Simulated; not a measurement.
**AlLiH₂ (triplet): wave-function methods side by side, cc-pVDZ**

Aim: climb from Hartree-Fock through coupled cluster for AlLiH₂ (triplet) at one geometry and basis, and see what each rung misses.

The runs use an electronic-structure code, Gaussian basis; cc-pVDZ, core rule «outside noble gas», up to 6 orbitals frozen.

The runs, in order: UHF; CCSD(T) on ROHF; CCSD(T) on UHF; BCCD(T) on ROHF; CISD as a restricted active space (open shells left free, so some higher excitations enter); CCSDT(Q) on ROHF; CCSDT(Q) on UHF; Full CI.

17 further runs of the same task are left out: 8 for a known fault of the program, 3 that didn't finish, 6 set aside as unsound or not needed. Runs told in other sessions of the task aren't counted.

## 1. What is computed

The geometry is a PBE0/def2-TZVP stationary point (not a proven minimum) of the parent state, kept for this charge and spin.

4 atoms, charge 0, spin multiplicity 3.

Atoms are counted from 1 here; the program's logs count them from 0.

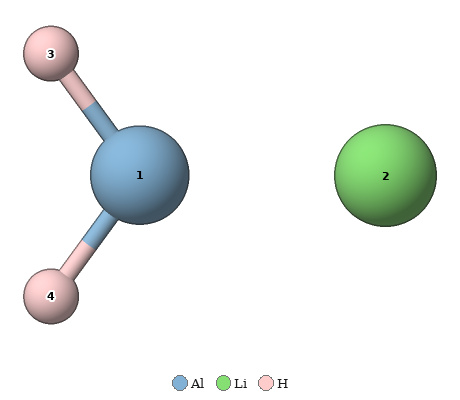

The geometry (aluminium light blue, lithium green, hydrogen pink); atoms are numbered from 1 in the order of the file.

In the tables R marks a restricted open-shell determinant and U an unrestricted one; energies count from the table's Hartree-Fock row.

## 2. UHF

in.yaml reads:

```yaml
crystal:
  periodic: [false, false, false]
  atoms:
    - {symbol: Al, position_ang: [0.000000, 0.000000, 0.456228]}
    - {symbol: Li, position_ang: [0.000000, 0.000000, -2.182594]}
    - {symbol: H, position_ang: [0.000000, 1.307862, 1.408637]}
    - {symbol: H, position_ang: [0.000000, -1.307862, 1.408637]}
basis:
  gaussian: {orbitals: cc-pVDZ}
magnetization: {spin_polarized: true, initial_magnetization: 2}
hamiltonian: {xc: hf}
output: {orbitals: {seedname: orbitals}}
```

Run with:

```bash
dft run in.yaml --threads 1 --pin off --events-out ev --progress --plain --max-ram 2393MiB
```

Standard output:

```text
Functional definition: HF
  name "HF"
  cite "Fock, Z. Phys. 61, 126 (1930) doi:10.1007/BF01340294"
  parent pbe
  exchange = exact_x
  correlation = 0
396 factors; integrals over basis functions are off by at most 1.1e-3 eV
mean field evaluation 1: about -6813.8671 eV, gradient 7.0e0 eV
mean field evaluation 2: about -6813.8735 eV, gradient 7.0e0 eV
mean field evaluation 4: about -6815.0654 eV, gradient 1.3e0 eV
mean field evaluation 8: about -6815.1605 eV, gradient 4.7e-3 eV
mean field evaluation 16: about -6814.9884 eV, gradient 6.1e-1 eV
mean field evaluation 32: about -6813.9830 eV, gradient 5.1e-1 eV
mean field evaluation 64: about -6814.6156 eV, gradient 3.9e-1 eV
mean field -6815.16044874 eV, -250.4525270095 hartree, gradient 2.7e-5 eV, S^2 2.001790; 4 other end points of the search recorded, 0 dependent functions left out
reference -6815.16044874 eV, -250.4525270095 hartree; 10, 8 occupied and 32, 34 virtual orbitals, 396 factors
Total energy: -6815.16044874 eV, -250.4525270095 hartree
```

It took 1.9 s on 1 thread of Intel Xeon at 2.60GHz, shared host.

From the report: ⟨S²⟩ of the determinant 2.002 (pure triplet: 2.00).

## 3. CCSD(T) on ROHF

Edit in.yaml of step 2 so:

```diff
@@ -9,4 +9,4 @@
   gaussian: {orbitals: cc-pVDZ}
-magnetization: {spin_polarized: true, initial_magnetization: 2}
-hamiltonian: {xc: hf}
-output: {orbitals: {seedname: orbitals}}
+magnetization: {spin_polarized: false, initial_magnetization: 2}
+correlation: {method: ccsd_t, electrons: outside_noble_gas}
+output: {forces: true}
```

Same command.

Standard output, cut to the lines that bear on the results:

```text
Functional definition: HF
  name "HF"
  cite "Fock, Z. Phys. 61, 126 (1930) doi:10.1007/BF01340294"
  parent pbe
[...]
396 factors; integrals over basis functions are off by at most 1.1e-3 eV
[...]
mean field -6815.14640372 eV, -250.4520108646 hartree, gradient 2.5e-6 eV, S^2 2.000000; 11 other end points of the search recorded, 0 dependent functions left out
[...]
determinant -6815.14640372 eV, -250.4520108646 hartree, with singles and doubles -6817.47914643 eV, -250.5377375781 hartree
determinant -6814.54695393 eV, -250.4299814912 hartree, with singles and doubles -6816.70635799 eV, -250.5093381265 hartree
determinant -6813.93865256 eV, -250.4076268282 hartree, with singles and doubles -6816.15113744 eV, -250.4889341478 hartree
determinant -6812.45993028 eV, -250.3532847867 hartree, with singles and doubles -6814.83551013 eV, -250.4405857359 hartree
[...]
6 core orbitals not correlated: weight in the atoms' cores, before any rotation towards them, 1.000 or more for the frozen orbitals, at most 0.000 for the correlated occupied ones
reference -6815.14640372 eV, -250.4520108646 hartree; 4, 2 occupied and 32, 34 virtual orbitals, 396 factors
second order -1.72646038 eV of doubles, -0.00949596 eV of singles
cycle   1  -2.32778128 eV  change   -5.6e-2 eV  update   1.5e-2
[...]
cycle  13  -2.33611016 eV  change   -1.3e-7 eV  update   2.4e-7
perturbative correction -0.04755709 eV, -0.0017476909 hartree
[...]
Total energy: -6817.53007097 eV, -250.5396090203 hartree
Atom 0 at     0.000000     0.000000     0.456228 Å, force    -0.000000     0.000000     1.033383 eV/Å
Atom 1 at     0.000000     0.000000    -2.182594 Å, force     0.000000    -0.000000     0.108864 eV/Å
Atom 2 at     0.000000     1.307862     1.408637 Å, force     0.000000     0.209505    -0.571123 eV/Å
Atom 3 at     0.000000    -1.307862     1.408637 Å, force     0.000000    -0.209505    -0.571123 eV/Å
Dipole moment:    -0.000000    -0.000000    -1.525131 e Å
```

Run time: 3.5 s. Hardware: 1 thread of Intel Xeon at 2.60GHz, shared host.

From the report: correlation -2.3837 eV; T1 0.027; largest double amplitude 0.03.

## 4. CCSD(T) on UHF

Edit in.yaml of step 3 so:

```diff
@@ -9,3 +9,3 @@
   gaussian: {orbitals: cc-pVDZ}
-magnetization: {spin_polarized: false, initial_magnetization: 2}
+magnetization: {spin_polarized: true, initial_magnetization: 2}
 correlation: {method: ccsd_t, electrons: outside_noble_gas}
```

The command is unchanged.

Standard output, cut to the lines that bear on the results:

```text
Functional definition: HF
  name "HF"
  cite "Fock, Z. Phys. 61, 126 (1930) doi:10.1007/BF01340294"
  parent pbe
[...]
396 factors; integrals over basis functions are off by at most 1.1e-3 eV
[...]
mean field -6815.16044874 eV, -250.4525270095 hartree, gradient 6.1e-6 eV, S^2 2.001790; 12 other end points of the search recorded, 0 dependent functions left out
determinant -6815.16044874 eV, -250.4525270095 hartree, with singles and doubles -6817.48011090 eV, -250.5377730216 hartree
determinant -6814.57550887 eV, -250.4310308657 hartree, with singles and doubles -6816.70863991 eV, -250.5094219856 hartree
determinant -6813.97079095 eV, -250.4088078921 hartree, with singles and doubles -6816.15251980 eV, -250.4889849486 hartree
determinant -6812.47761673 eV, -250.3539347517 hartree, with singles and doubles -6814.84117516 eV, -250.4407939219 hartree
[...]
6 core orbitals not correlated: weight in the atoms' cores, before any rotation towards them, 1.000 or more for the frozen orbitals, at most 0.000 for the correlated occupied ones
reference -6815.16044874 eV, -250.4525270095 hartree; 4, 2 occupied and 32, 34 virtual orbitals, 396 factors
second order -1.72617217 eV of doubles, -0.00000000 eV of singles
cycle   1  -2.31410863 eV  change   -6.0e-2 eV  update   1.5e-2
[...]
cycle  13  -2.32237671 eV  change   -1.1e-7 eV  update   2.4e-7
perturbative correction -0.04744291 eV, -0.0017434946 hartree
[...]
Total energy: -6817.53026835 eV, -250.5396162740 hartree
Atom 0 at     0.000000     0.000000     0.456228 Å, force    -0.000000     0.000000     1.033529 eV/Å
Atom 1 at     0.000000     0.000000    -2.182594 Å, force     0.000000    -0.000000     0.108931 eV/Å
Atom 2 at     0.000000     1.307862     1.408637 Å, force    -0.000000     0.209436    -0.571230 eV/Å
Atom 3 at     0.000000    -1.307862     1.408637 Å, force     0.000000    -0.209436    -0.571230 eV/Å
Dipole moment:    -0.000000     0.000000    -1.525311 e Å
```

Run time: 3.3 s. Hardware: 1 thread of Intel Xeon at 2.60GHz, shared host.

From the report: ⟨S²⟩ of the determinant 2.002 (pure triplet: 2.00); correlation -2.3698 eV; T1 0.024; largest double amplitude 0.03.

## 5. BCCD(T) on ROHF

Edit in.yaml of step 4 so:

```diff
@@ -9,4 +9,3 @@
   gaussian: {orbitals: cc-pVDZ}
-magnetization: {spin_polarized: true, initial_magnetization: 2}
-correlation: {method: ccsd_t, electrons: outside_noble_gas}
-output: {forces: true}
+magnetization: {spin_polarized: false, initial_magnetization: 2}
+correlation: {method: bccd_t, electrons: outside_noble_gas}
```

Same command.

Standard output, cut to the lines that bear on the results:

```text
Functional definition: HF
  name "HF"
  cite "Fock, Z. Phys. 61, 126 (1930) doi:10.1007/BF01340294"
  parent pbe
[...]
396 factors; integrals over basis functions are off by at most 1.1e-3 eV
[...]
mean field -6815.14640372 eV, -250.4520108646 hartree, gradient 2.5e-6 eV, S^2 2.000000; 11 other end points of the search recorded, 0 dependent functions left out
[...]
determinant -6815.14640372 eV, -250.4520108646 hartree, with singles and doubles -6817.47914643 eV, -250.5377375781 hartree
determinant -6814.54695393 eV, -250.4299814912 hartree, with singles and doubles -6816.70635799 eV, -250.5093381265 hartree
determinant -6813.93865256 eV, -250.4076268282 hartree, with singles and doubles -6816.15113744 eV, -250.4889341478 hartree
determinant -6812.45993028 eV, -250.3532847867 hartree, with singles and doubles -6814.83551013 eV, -250.4405857359 hartree
determinant -6811.87876757 eV, -250.3319274511 hartree, with singles and doubles -6814.12564747 eV, -250.4144987641 hartree
6 core orbitals not correlated: weight in the atoms' cores, before any rotation towards them, 1.000 or more for the frozen orbitals, at most 0.000 for the correlated occupied ones
reference -6815.14640372 eV, -250.4520108646 hartree; 4, 2 occupied and 32, 34 virtual orbitals, 396 factors
second order -1.72646038 eV of doubles, -0.00949596 eV of singles
cycle   1  -2.32900547 eV  change   -5.7e-2 eV  update   1.5e-2
[...]
cycle  10  -2.33378536 eV  change    1.4e-6 eV  update   3.9e-6
perturbative correction -0.05044476 eV, -0.0018538107 hartree
Total energy: -6817.53063384 eV, -250.5396297053 hartree
```

It took 3.1 s on 1 thread of Intel Xeon at 2.60GHz, shared host.

From the report: correlation -2.3842 eV; largest double amplitude 0.03.

## 6. CISD as a restricted active space (open shells left free, so some higher excitations enter)

Edit in.yaml of step 5 so:

```diff
@@ -10,2 +10,2 @@
 magnetization: {spin_polarized: false, initial_magnetization: 2}
-correlation: {method: bccd_t, electrons: outside_noble_gas}
+correlation: {active_space: {ras: {orbitals: [2, 2, 32], electrons: 6, max_holes: 2, max_particles: 2}, fixed_orbitals: true}}
```

The command is unchanged.

Standard output:

```text
Functional definition: HF
  name "HF"
  cite "Fock, Z. Phys. 61, 126 (1930) doi:10.1007/BF01340294"
  parent pbe
  exchange = exact_x
  correlation = 0
396 factors; integrals over basis functions are off by at most 1.1e-3 eV
mean field evaluation 1: about -6813.9905 eV, gradient 7.6e0 eV
mean field evaluation 2: about -6813.9971 eV, gradient 7.6e0 eV
mean field evaluation 4: about -6815.1234 eV, gradient 9.0e-1 eV
mean field evaluation 8: about -6815.1464 eV, gradient 3.8e-3 eV
mean field evaluation 16: about -6814.5469 eV, gradient 1.3e-1 eV
mean field evaluation 32: about -6815.0804 eV, gradient 9.1e-1 eV
mean field -6815.14640372 eV, -250.4520108646 hartree, gradient 2.5e-6 eV, S^2 2.000000; 8 other end points of the search recorded, 0 dependent functions left out
reference -6815.14640372 eV, -250.4520108646 hartree; 10, 8 occupied and 32, 34 virtual orbitals, 396 factors
state -6817.41597527 eV, -250.5354160805 hartree
Total energy: -6817.41597527 eV, -250.5354160805 hartree
```

Wall time 1.5 s (1 thread of Intel Xeon at 2.60GHz, shared host).

From the report: 10,420 determinants.

## 7. CCSDT(Q) on ROHF

Edit in.yaml of step 6 so:

```diff
@@ -10,2 +10,2 @@
 magnetization: {spin_polarized: false, initial_magnetization: 2}
-correlation: {active_space: {ras: {orbitals: [2, 2, 32], electrons: 6, max_holes: 2, max_particles: 2}, fixed_orbitals: true}}
+correlation: {method: ccsdt_q, electrons: outside_noble_gas}
```

The command is unchanged.

Standard output:

```text
Functional definition: HF
  name "HF"
  cite "Fock, Z. Phys. 61, 126 (1930) doi:10.1007/BF01340294"
  parent pbe
  exchange = exact_x
  correlation = 0
774 factors; integrals over basis functions are off by at most 2.5e-7 eV
mean field evaluation 1: about -6813.9905 eV, gradient 7.6e0 eV
mean field evaluation 2: about -6813.9971 eV, gradient 7.6e0 eV
mean field evaluation 4: about -6815.1235 eV, gradient 9.0e-1 eV
mean field evaluation 8: about -6815.1464 eV, gradient 3.9e-3 eV
mean field evaluation 16: about -6815.1206 eV, gradient 2.3e-1 eV
mean field evaluation 32: about -6814.8190 eV, gradient 8.8e-1 eV
mean field evaluation 64: about -6814.5419 eV, gradient 4.9e-1 eV
mean field evaluation 96: about -6811.1806 eV, gradient 1.0e-3 eV
mean field evaluation 128: about -6811.5798 eV, gradient 7.1e-2 eV
mean field evaluation 160: about -6812.4598 eV, gradient 8.4e-2 eV
mean field evaluation 192: about -6811.5806 eV, gradient 1.3e-1 eV
mean field evaluation 224: about -6815.1464 eV, gradient 1.9e-3 eV
mean field evaluation 256: about -6811.1806 eV, gradient 2.1e-3 eV
mean field evaluation 288: about -6811.8650 eV, gradient 1.2e-1 eV
mean field -6815.14644939 eV, -250.4520125430 hartree, gradient 2.6e-6 eV, S^2 2.000000; 11 other end points of the search recorded, 0 dependent functions left out
mean field evaluation 320: about -6814.6157 eV, gradient 3.9e-1 eV
determinant -6815.14644939 eV, -250.4520125430 hartree, with singles and doubles -6817.47918866 eV, -250.5377391298 hartree
determinant -6814.54699623 eV, -250.4299830455 hartree, with singles and doubles -6816.70640411 eV, -250.5093398215 hartree
determinant -6813.93871360 eV, -250.4076290711 hartree, with singles and doubles -6816.15119204 eV, -250.4889361542 hartree
determinant -6812.45999206 eV, -250.3532870568 hartree, with singles and doubles -6814.83557998 eV, -250.4405883028 hartree
determinant -6811.87877785 eV, -250.3319278287 hartree, with singles and doubles -6814.12654838 eV, -250.4145318720 hartree
6 core orbitals not correlated: weight in the atoms' cores, before any rotation towards them, 1.000 or more for the frozen orbitals, at most 0.000 for the correlated occupied ones
reference -6815.14644939 eV, -250.4520125430 hartree; 4, 2 occupied and 32, 34 virtual orbitals, 774 factors
second order -1.72648321 eV of doubles, -0.00949589 eV of singles
cycle   1  -2.13907941 eV  change   -4.0e-1 eV  update   6.1e-2
cycle   2  -2.37408149 eV  change   -2.4e-1 eV  update   3.1e-2
cycle   3  -2.39785424 eV  change   -2.4e-2 eV  update   1.3e-2
cycle   4  -2.40426286 eV  change   -6.4e-3 eV  update   6.0e-3
cycle   5  -2.40324237 eV  change    1.0e-3 eV  update   2.6e-3
cycle   6  -2.40266153 eV  change    5.8e-4 eV  update   1.4e-3
cycle   7  -2.40305294 eV  change   -3.9e-4 eV  update   6.0e-4
cycle   8  -2.40341018 eV  change   -3.6e-4 eV  update   2.7e-4
cycle   9  -2.40344835 eV  change   -3.8e-5 eV  update   1.3e-4
cycle  10  -2.40338623 eV  change    6.2e-5 eV  update   5.8e-5
cycle  11  -2.40337069 eV  change    1.6e-5 eV  update   2.7e-5
cycle  12  -2.40337536 eV  change   -4.7e-6 eV  update   1.2e-5
cycle  13  -2.40338234 eV  change   -7.0e-6 eV  update   6.2e-6
cycle  14  -2.40338886 eV  change   -6.5e-6 eV  update   3.5e-6
cycle  15  -2.40338994 eV  change   -1.1e-6 eV  update   1.8e-6
cycle  16  -2.40338941 eV  change    5.3e-7 eV  update   8.9e-7
cycle  17  -2.40338903 eV  change    3.8e-7 eV  update   4.7e-7
perturbative correction -0.00095001 eV, -0.0000349124 hartree
Total energy: -6817.55078844 eV, -250.5403703732 hartree
```

It took 10 s on 1 thread of Intel Xeon at 2.60GHz, shared host.

From the report: correlation -2.4043 eV; T1 0.029; largest double amplitude 0.04.

## 8. CCSDT(Q) on UHF

Edit in.yaml of step 7 so:

```diff
@@ -9,3 +9,3 @@
   gaussian: {orbitals: cc-pVDZ}
-magnetization: {spin_polarized: false, initial_magnetization: 2}
+magnetization: {spin_polarized: true, initial_magnetization: 2}
 correlation: {method: ccsdt_q, electrons: outside_noble_gas}
```

Same command.

Standard output, cut to the lines that bear on the results:

```text
Functional definition: HF
  name "HF"
  cite "Fock, Z. Phys. 61, 126 (1930) doi:10.1007/BF01340294"
  parent pbe
[...]
774 factors; integrals over basis functions are off by at most 2.5e-7 eV
[...]
mean field -6815.16049430 eV, -250.4525286837 hartree, gradient 5.8e-6 eV, S^2 2.001790; 12 other end points of the search recorded, 0 dependent functions left out
determinant -6815.16049430 eV, -250.4525286837 hartree, with singles and doubles -6817.48015397 eV, -250.5377746043 hartree
determinant -6814.57555111 eV, -250.4310324179 hartree, with singles and doubles -6816.70868790 eV, -250.5094237491 hartree
determinant -6813.97085192 eV, -250.4088101329 hartree, with singles and doubles -6816.15257448 eV, -250.4889869581 hartree
determinant -6812.47767833 eV, -250.3539370156 hartree, with singles and doubles -6814.84124583 eV, -250.4407965190 hartree
determinant -6812.02467326 eV, -250.3372893861 hartree, with singles and doubles -6814.69858391 eV, -250.4355537901 hartree
determinant -6811.90427262 eV, -250.3328647443 hartree, with singles and doubles -6814.12409945 eV, -250.4144418755 hartree
6 core orbitals not correlated: weight in the atoms' cores, before any rotation towards them, 1.000 or more for the frozen orbitals, at most 0.000 for the correlated occupied ones
reference -6815.16049430 eV, -250.4525286837 hartree; 4, 2 occupied and 32, 34 virtual orbitals, 774 factors
second order -1.72619489 eV of doubles, -0.00000000 eV of singles
cycle   1  -2.12722576 eV  change   -4.0e-1 eV  update   6.1e-2
[...]
cycle  17  -2.38951601 eV  change    3.5e-7 eV  update   4.1e-7
perturbative correction -0.00103260 eV, -0.0000379473 hartree
Total energy: -6817.55104291 eV, -250.5403797249 hartree
```

Wall time 10 s (1 thread of Intel Xeon at 2.60GHz, shared host).

From the report: ⟨S²⟩ of the determinant 2.002 (pure triplet: 2.00); correlation -2.3905 eV; T1 0.026; largest double amplitude 0.04.

## 9. Full CI

Edit in.yaml of step 8 so:

```diff
@@ -9,3 +9,3 @@
   gaussian: {orbitals: cc-pVDZ}
-magnetization: {spin_polarized: true, initial_magnetization: 2}
-correlation: {method: ccsdt_q, electrons: outside_noble_gas}
+magnetization: {spin_polarized: false, initial_magnetization: 2}
+correlation: {method: fci, electrons: outside_noble_gas}
```

Same command.

Standard output, cut to the lines that bear on the results:

```text
Functional definition: HF
  name "HF"
  cite "Fock, Z. Phys. 61, 126 (1930) doi:10.1007/BF01340294"
  parent pbe
[...]
774 factors; integrals over basis functions are off by at most 2.5e-7 eV
[...]
mean field -6815.14644939 eV, -250.4520125430 hartree, gradient 2.6e-6 eV, S^2 2.000000; 8 other end points of the search recorded, 0 dependent functions left out
[...]
determinant -6815.14644939 eV, -250.4520125430 hartree, with singles and doubles -6817.47554084 eV, -250.5376050749 hartree
determinant -6814.54699623 eV, -250.4299830455 hartree, with singles and doubles -6816.70334031 eV, -250.5092272287 hartree
6 core orbitals not correlated: weight in the atoms' cores, before any rotation towards them, 1.000 or more for the frozen orbitals, at most 0.000 for the correlated occupied ones
reference -6815.14644939 eV, -250.4520125430 hartree; 4, 2 occupied and 32, 34 virtual orbitals, 774 factors
state -6817.55106929 eV, -250.5403806943 hartree
Total energy: -6817.55106929 eV, -250.5403806943 hartree
```

Run time: 86 s. Hardware: 1 thread of Intel Xeon at 2.60GHz, shared host; peak memory 1.3 GiB.

From the report: 12,704,636 determinants, symmetry B1.

## 10. How many determinants matter

Natural occupations of the FCI state about the gap (report; correlated orbitals 1 to 10): 1.948, 1.938, 0.992, 0.982, 0.031, 0.027, 0.014, 0.012, 0.009, 0.009. The count of effectively unpaired electrons, Σ n²(2 − n)², is 2.03; a single determinant of this spin has 2.

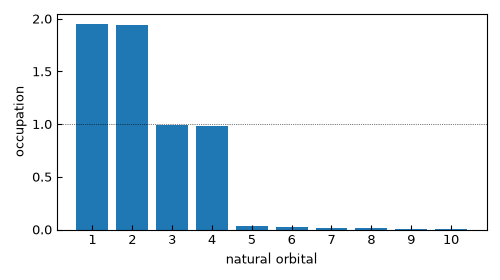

Natural occupations of the FCI state.

## 11. All levels against the top one

The yardstick is full CI for this spin, exact in this basis with these frozen cores. Rows without a time are mean-field rows or come out of runs for another level: lower rungs of the coupled-cluster runs, or the Hartree-Fock search. The times of RCCSD(T), UCCSD(T) include forces.

Differences are taken before rounding.

```csv
method,energy from the lowest ROHF (meV),from FCI (meV),time
ROHF,0.0,+2404.7,
UHF,-14.0,+2390.6,
RMP2,-1736.0,+668.7,
UMP2,-1740.2,+664.4,
CISD,-2269.6,+135.1,1.5 s
RCCSD,-2336.1,+68.6,
UCCSD,-2336.4,+68.2,
RCCSD(T),-2383.7,+21.0,3.5 s
UCCSD(T),-2383.9,+20.8,3.3 s
BCCD(T),-2384.2,+20.4,3.1 s
RCCSDT,-2403.4,+1.2,
UCCSDT,-2403.6,+1.1,
RCCSDT(Q),-2404.4,+0.3,10 s
UCCSDT(Q),-2404.6,0.0,10 s
FCI,-2404.7,0,86 s
```

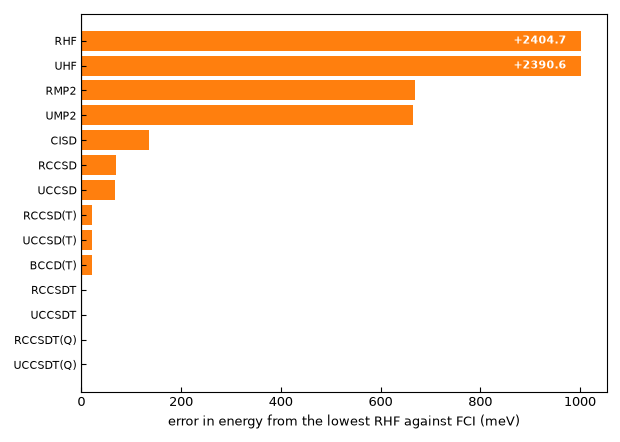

Deviations from FCI, method by method. Bars with a number in them are cut short.

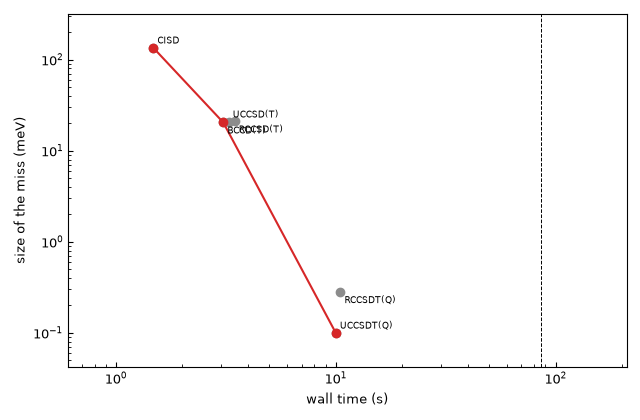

Accuracy for the time spent; red marks the levels that beat every quicker one drawn (of those quicker than the yardstick), and the dashed line is the time of FCI. Misses under 0.1 meV are drawn at that value. Times are from a shared host.

## 12. Outcome

| quantity | value |
| --- | --- |
| FCI from the ROHF energy | -2.4047 eV |
| RMP2 from FCI | +668.7 meV |
| UMP2 from FCI | +664.4 meV |
| RCCSD from FCI | +68.6 meV |
| RCCSD(T) from FCI | +21.0 meV |
| UCCSD(T) from FCI | +20.8 meV |
| RCCSDT(Q) from FCI | +0.3 meV |
| UCCSDT(Q) from FCI | 0.0 meV |
| levels within 1 kcal/mol (43 meV) | RCCSD(T), UCCSD(T), BCCD(T), RCCSDT, UCCSDT, RCCSDT(Q), UCCSDT(Q) |
| T1 diagnostic | 0.027 |
| effectively unpaired electrons | 2.03 |

What this shows: RCCSD(T) lands +21.0 meV from the yardstick (0.9 % of the correlation energy). One determinant dominates. These misses are within one basis, not against nature; the frozen cores of restricted and unrestricted runs differ, which can shift their rows.

Levels on UHF freeze UHF's core orbitals, full CI those of ROHF, so the U rows can settle a little off it for that reason alone.

With open shells the CI space here admits some higher excitations, so it is larger than plain CISD.

UCCSDT(Q) reaches 0.0 meV from the reference in 10 s, where FCI took 86 s; the quickest level in the cost chart, CISD, takes 1.5 s and misses by 135.1 meV.
